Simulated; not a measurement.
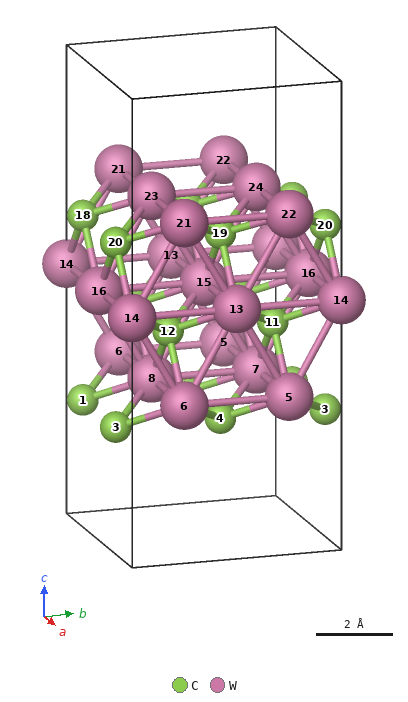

Figure 1. The input geometry (ball-and-stick view of the cell of the calculation, with the vacuum cut short, seen slightly off an axis; atoms are numbered from 1 in the order of the input). An atom can appear more than once, as a periodic image. Near neighbours in the periodic cell (some may lie outside the picture): C has 4 W at 2.19 Å; W has 6 C at 2.19 Å and 6 W at 2.83 to 2.91 Å; C has 6 W at 2.17 to 2.21 Å; W has 6 C at 2.20 to 2.21 Å and 8 W at 2.83 to 2.91 Å; W has 4 C at 2.17 to 2.18 Å and 6 W at 2.83 to 2.92 Å.

## Run report: WC, single-point calculation (part 1 of 2)

WC (slab, 24 atoms in the cell), computed with DFT PBE+D3(BJ), scalar-relativistic, plane waves, PAW, no spin polarisation.

The structure derives from an entry of the Crystallography Open Database. It belongs to a series of runs on one base structure; here: the slab at its places in the relaxed adsorbed structure. Figures and captions count atoms from 1; the log counts them from 0 in places.

Log
```
Engine: dft, aarch64-unknown-linux-gnu
Pseudopotentials: kind: paw
Pseudopotential: C, paw, valence charge 4, recommended cutoff 420 eV (normal), C.paw
Pseudopotential: W, paw, valence charge 14, recommended cutoff 420 eV (normal), W.paw
Functional definition: PBE
  parameter kappa = 0.804
  parameter beta = 0.06672455060314922
  exchange = pbe_x(kappa = kappa, mu = beta*pi^2/3)
  correlation = pbe_c(beta = beta)
Crystal: 24 atoms, lattice volume = 844.268 Å³
Basis set: ecut = 420 eV, 16513 PW (Γ), exchange–correlation on 80×80×360 points (8 copies of the dense FFT grid, shifted against one another)
Bands: 132, of which v1, the nominal top of the filled ones, is band 108 counted from 1 (107 counted from 0)
Symmetry: 1 space group operations
Space group: P1 (ITA 1), of the structure as read, at distance tolerance 9.5e-5 Å
k-points: 7 of 12 (time reversal used)
Non-local potential: C, projectors of the file, l = 0: 2, l = 1: 2, l = 2: 1
Non-local potential: W, projectors of the file, l = 0: 3, l = 1: 2, l = 2: 2, l = 3: 1
PAW form: soft (Blöchl's): semilocal exchange-correlation on the pseudo side does not see the compensation charge
PAW one-centre angular grid: C, 110 points (default); XC on 64 Gauss nodes
PAW one-centre angular grid: W, 590 points (default); XC on 64 Gauss nodes
Initial density: superposition of atomic densities (neutral atoms: chi_scale 0, normalization atom), corrected by the library's trained network
Initial wavefunctions: pseudopotential atomic-orbital guess
Functional: x = pbe(κ = 0.804, μ = 0.2195149727645171), c = pbe(β = 0.06672455060314922)
SCF iter   1: F=—  HF=-127625.389715 eV  |F-HF|=—  |Δ(HF+E_count)|=         —  Δρ=1.73e-2  dr2=6.09e1  ethr=1.77e-3  p=0.036 e·Å  D=7.72e-3 V/Å  ΔV_dip=-0.20 eV  dr2_dipole=2.08e1  V_vac-E_F(+/−)=5.58/5.77 eV  ⟨swp⟩=9.1  Hψ=4876  notcnv=0  defer=7
efield: sawtooth ramp at fractional position 0.9052 (placed from the atoms, in the widest stretch of the axis that holds none; the zero of the levels goes with the place), width 0.0400; the density the first Hamiltonian is built on has a dipole p = 0.036 e·Å; the dipole correction subtracts the counter field D = 7.72e-3 V/Å, which shifts the + side's vacuum level by -0.20 eV against the − side's; the planar-averaged density in the ramp window peaks in size at 5.9e-6 e/Å³
preconditioner: auto → LDOS  [metal: Δε(μ)=0.064 eV  Ē_g=7.404 eV  σ=0.100 eV  W_gap=0.35  n_scr=130 (ndim 8)  ℏωp=14.0 eV  f_vac=0.630  D(μ)=13.68/eV (n_scr^D=76)  β→1.0]
SCF iter   2: F=—  HF=-127624.503418 eV  |F-HF|=—  |Δ(HF+E_count)|=   8.86e-1  Δρ=9.50e-3  dr2=2.92e0  ethr=1.77e-3  p=0.100 e·Å  D=2.14e-2 V/Å  ΔV_dip=-0.55 eV  dr2_dipole=1.66e-1  V_vac-E_F(+/−)=5.31/5.86 eV  ⟨swp⟩=2.7  Hψ=1424  notcnv=0  defer=106
SCF iter   3: F=—  HF=-127624.261563 eV  |F-HF|=—  |Δ(HF+E_count)|=   2.42e-1  Δρ=2.85e-3  dr2=9.85e-2  ethr=1.35e-3  p=0.108 e·Å  D=2.32e-2 V/Å  ΔV_dip=-0.59 eV  dr2_dipole=4.71e-3  V_vac-E_F(+/−)=5.26/5.85 eV  ⟨swp⟩=2.1  Hψ=1153  notcnv=0  defer=107
SCF iter   4: F=—  HF=-127624.271848 eV  |F-HF|=—  |Δ(HF+E_count)|=   1.03e-2  Δρ=1.69e-3  dr2=1.27e-1  ethr=4.56e-5  p=0.107 e·Å  D=2.30e-2 V/Å  ΔV_dip=-0.59 eV  dr2_dipole=3.88e-2  V_vac-E_F(+/−)=5.30/5.90 eV  ⟨swp⟩=2.0  Hψ=1235  notcnv=0  defer=104
SCF iter   5: F=—  HF=-127624.270852 eV  |F-HF|=—  |Δ(HF+E_count)|=   9.96e-4  Δρ=4.72e-4  dr2=6.90e-3  ethr=4.56e-5  p=0.108 e·Å  D=2.32e-2 V/Å  ΔV_dip=-0.60 eV  dr2_dipole=6.53e-4  V_vac-E_F(+/−)=5.31/5.91 eV  ⟨swp⟩=2.0  Hψ=1022  notcnv=0  defer=104
SCF iter   6: F=—  HF=-127624.270800 eV  |F-HF|=—  |Δ(HF+E_count)|=   5.24e-5  Δρ=1.54e-4  dr2=1.18e-3  ethr=3.19e-6  p=0.109 e·Å  D=2.33e-2 V/Å  ΔV_dip=-0.60 eV  dr2_dipole=3.57e-4  V_vac-E_F(+/−)=5.31/5.91 eV  ⟨swp⟩=2.4  Hψ=1251  notcnv=0  defer=104
SCF iter   7: F=—  HF=-127624.270922 eV  |F-HF|=—  |Δ(HF+E_count)|=   1.22e-4  Δρ=7.28e-5  dr2=1.62e-4  ethr=5.44e-7  p=0.108 e·Å  D=2.32e-2 V/Å  ΔV_dip=-0.60 eV  dr2_dipole=4.93e-5  V_vac-E_F(+/−)=5.31/5.91 eV  ⟨swp⟩=2.1  Hψ=1114  notcnv=0  defer=104
SCF iter   8: F=—  HF=-127624.270949 eV  |F-HF|=—  |Δ(HF+E_count)|=   2.69e-5  Δρ=2.26e-5  dr2=1.28e-5  ethr=7.49e-8  p=0.108 e·Å  D=2.32e-2 V/Å  ΔV_dip=-0.60 eV  dr2_dipole=3.97e-6  V_vac-E_F(+/−)=5.31/5.91 eV  ⟨swp⟩=1.9  Hψ=1082  notcnv=0  defer=104
SCF iter   9: F=—  HF=-127624.270340 eV  |F-HF|=—  |Δ(HF+E_count)|=   6.09e-4  Δρ=7.33e-6  dr2=4.80e-7  ethr=5.91e-9  p=0.108 e·Å  D=2.32e-2 V/Å  ΔV_dip=-0.60 eV  dr2_dipole=2.05e-8  V_vac-E_F(+/−)=5.31/5.91 eV  ⟨swp⟩=2.4  Hψ=1344  notcnv=0  defer=104
SCF iter  10: F=-127624.270341 eV  HF=-127624.270340 eV  |F-HF|=2.79e-7  |Δ(HF+E_count)|=   5.71e-7  Δρ=2.59e-6  dr2=5.94e-8  ethr=4.63e-11  p=0.108 e·Å  D=2.32e-2 V/Å  ΔV_dip=-0.60 eV  dr2_dipole=1.96e-9  V_vac-E_F(+/−)=5.31/5.91 eV  ⟨swp⟩=19.7  Hψ=5624  notcnv=0
SCF 1 converged in 10 iterations: F = -127624.270341 eV  dr2 = 5.94e-8
  greatest PAW one-centre occupation: 1.000 electrons in one spin orbital (limit 2), on the W atom at site 7 (counted from 0), in its partial waves of l = 0
```

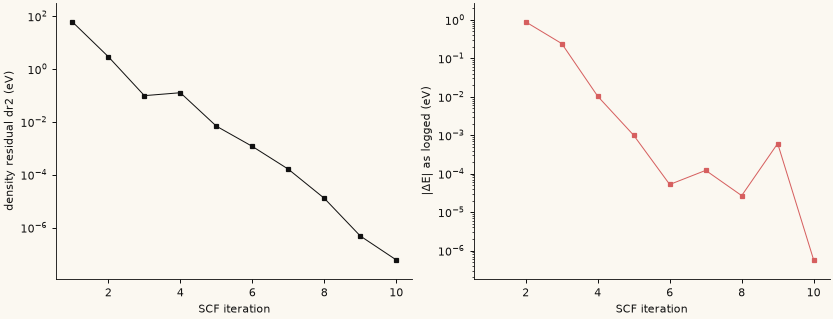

Figure 2. Convergence of the self-consistent field: density residual dr2 and size of the energy change against the SCF iteration. The residual falls almost steadily, with no more than small rises.

```
SCF converged after 10 iterations
Free energy (F): -127624.270341 eV
Harris-Foulkes:  -127624.270340 eV  (|F-HF|=2.79e-7)
Internal energy: -127624.183406 eV  (E = F + TS)
E sigma→0 (E₀):  -127624.226873 eV
Entropy (-TS):   -0.086935 eV (-3.622 meV/atom)
Fermi energy:    2.206351 eV
Dipole field:    D = 0.023222 V/Å  (p = 0.108350 e·Å, saw-weighted, corrected)
Work function:   Φ+ = 5.3136 eV   Φ− = 5.9099 eV
Levels:          The Fermi level and band energies are counted from a zero that moves with the ramp; work functions are not
--- Per-component energies (eV) ---
  E_band       = -4632.209800
  E_kinetic    = 6454.499231
  E_local      = -288606.342777  (includes V_loc(G=0)·N_el)
  E_nonlocal   = 318.327697
  E_hartree    = 141173.240679
  E_xc         = -3774.638545
  E_vxc        = -3573.053591  (∫ρ·V_xc dr)
  E_paw        = -103932.789964  (= ΣΔE_a)
  E_vpaw       = -1570.831080  (= ΣTr[D̂ρ^β])
  E_aug_tail   = -0.000683  (compensation charges beyond the density's cutoff)
  E_efield     = 0.001258  (sawtooth field / dipole correction)
  E_vefield    = -1.222456  (∫n·V_field dr)
  E_ewald      = 120751.197895
  E_disp       = -7.678196  (pairwise vdW)
  E_smearing   = -0.086935  (= −TS)
  E_closure    = 0.000000  (closes the sum)
  Σ components = -127624.270341   (vs F -127624.270341, Δ=0.00e0)
--- Forces (eV/Å), atoms counted from 1 ---
  atom   1  C      0.00016699     0.00011057     2.53620296
  atom   2  C      0.00017657    -0.00016083     2.53955124
  atom   3  C     -0.00030258     0.00008691     2.53561690
  atom   4  C     -0.00025699    -0.00022217     2.53964087
  atom   5  W      0.00087559     0.00000301    -2.53217574
  atom   6  W      0.00075455    -0.00001207    -2.53236291
  atom   7  W      0.00017328    -0.00277077    -2.52769914
  atom   8  W      0.00002363     0.00262133    -2.52794247
  atom   9  C      0.00378270    -0.01320345    -0.00837470
  atom  10  C      0.00381947     0.01205231    -0.00781061
  atom  11  C     -0.00025682    -0.01407087    -0.00462723
  atom  12  C      0.00010404     0.01272912    -0.00434712
  atom  13  W      0.00444321    -0.00196991    -0.00514998
  atom  14  W      0.00464982     0.00270125     0.01515969
  atom  15  W     -0.00784814    -0.00138137    -0.00991597
  atom  16  W     -0.00672832     0.00159286    -0.02887445
  atom  17  C      0.00080403    -0.00174088    -0.00973467
  atom  18  C     -0.00799018     0.00236546     0.02134365
  atom  19  C     -0.00692795     0.00216488    -0.00382358
  atom  20  C      0.01027460    -0.00018734    -0.00557548
  atom  21  W     -0.00424827     0.03918011    -0.00146610
  atom  22  W     -0.01328391    -0.04537025     0.00404954
  atom  23  W      0.00847938     0.01584569     0.00796314
  atom  24  W      0.00931615    -0.01036387     0.01037338
  max |Σ_I F_I| component: 2.12e-5 eV/Å
--- Band table (eV; the first three rows and the last of 7) ---
  k-point 0: bands = ["-71.7530", "-71.7196", "-71.7176", "-71.7119", "-71.6857", "-71.6829", "-71.6786", "-71.6775", "-71.6678", "-71.6454", "-71.6424", "-71.6280", "-36.4673", "-36.4431", "-36.4239", "-36.3862", "-36.3821", "-36.3321", "-36.3293", "-36.3247", "-36.3144", "-36.3111", "-36.2761", "-36.2706", "-36.2658", "-36.1586", "-36.0838", "-36.0483", "-35.9984", "-35.9631", "-35.9028", "-35.8728", "-35.8288", "-35.8183", "-35.7994", "-35.7511", "-35.7495", "-35.7264", "-35.7259", "-35.6822", "-35.6735", "-35.6526", "-35.6517", "-35.6371", "-35.6335", "-35.6272", "-35.5971", "-35.5815", "-11.8004", "-10.4862", "-9.2156", "-9.1254", "-9.0318", "-8.9966", "-8.9950", "-8.8905", "-8.5511", "-8.1213", "-7.2285", "-7.0679", "-5.9075", "-4.9827", "-4.7376", "-4.6385", "-4.1310", "-3.9721", "-3.9444", "-3.8914", "-3.6712", "-3.6389", "-3.2880", "-2.7968", "-2.0536", "-2.0293", "-1.9267", "-1.8023", "-1.7954", "-1.5981", "-1.4254", "-1.3690", "-1.3237", "-1.1723", "-1.1174", "-1.1129", "-1.0748", "-0.9932", "-0.8772", "-0.8473", "-0.7203", "-0.5773", "-0.3381", "-0.2452", "-0.1412", "0.3976", "0.5481", "0.8883", "0.9395", "1.1621", "1.2653", "1.4324", "1.4429", "1.7003", "1.9208", "1.9474", "1.9915", "2.1841", "2.5859", "2.6299", "2.7210", "2.8207", "2.9347", "3.7878", "3.7888", "3.8766", "3.9254", "4.0204", "4.0347", "4.5061", "4.6032", "4.6674", "5.0479", "5.0577", "5.3534", "5.7389", "5.8511", "5.8635", "5.9439", "6.0864", "6.3253", "6.3368", "6.4688", "6.6835"]
  k-point 1: bands = ["-71.7442", "-71.7265", "-71.7112", "-71.7033", "-71.6932", "-71.6861", "-71.6804", "-71.6713", "-71.6703", "-71.6526", "-71.6402", "-71.6313", "-36.4375", "-36.3722", "-36.3652", "-36.3468", "-36.3417", "-36.3257", "-36.3101", "-36.3031", "-36.2829", "-36.2406", "-36.2370", "-36.1987", "-36.1456", "-36.1196", "-36.0778", "-36.0479", "-36.0304", "-35.9862", "-35.9582", "-35.9156", "-35.8723", "-35.8573", "-35.8360", "-35.8161", "-35.7987", "-35.7771", "-35.7376", "-35.7281", "-35.7250", "-35.7070", "-35.6646", "-35.6599", "-35.6571", "-35.6344", "-35.6238", "-35.6056", "-11.2993", "-10.0799", "-10.0374", "-9.1085", "-9.0726", "-8.9593", "-8.9029", "-8.6669", "-8.6657", "-7.8194", "-7.7302", "-7.2883", "-5.3151", "-4.3792", "-4.3483", "-4.3467", "-4.2227", "-4.1468", "-4.0798", "-3.7707", "-3.7186", "-3.4250", "-3.1039", "-2.9306", "-2.5395", "-2.3578", "-2.2553", "-2.0023", "-1.7979", "-1.6008", "-1.3538", "-1.2702", "-1.2499", "-1.0463", "-0.9493", "-0.9168", "-0.6900", "-0.6164", "-0.5469", "-0.4043", "-0.3653", "-0.2133", "-0.1808", "-0.1499", "-0.0354", "0.2702", "0.3079", "0.3217", "0.6046", "0.6726", "0.9545", "1.2051", "1.2342", "1.5957", "1.8591", "1.8677", "1.8910", "2.0735", "2.2083", "2.4645", "2.4733", "2.6995", "2.7525", "3.2360", "3.2504", "3.3036", "3.7047", "4.0326", "4.1245", "4.3233", "4.3542", "4.4410", "4.7957", "4.8307", "5.1310", "5.1839", "5.2588", "5.5587", "5.5897", "5.6009", "6.0839", "6.3408", "6.5373", "6.6892"]
```

The PBE+D3(BJ) single point behind this (24 atoms in its input) took 28 s of wall time on 4 threads of Arm Neoverse V1, with a peak memory of 2.2 GiB. Command: `dft run input.yaml --threads 4 --pin off --max-ram 10240MiB --backend cpu --events-out ev --progress --plain --runs-dir out`. The host was shared with other jobs. The program was a development build.
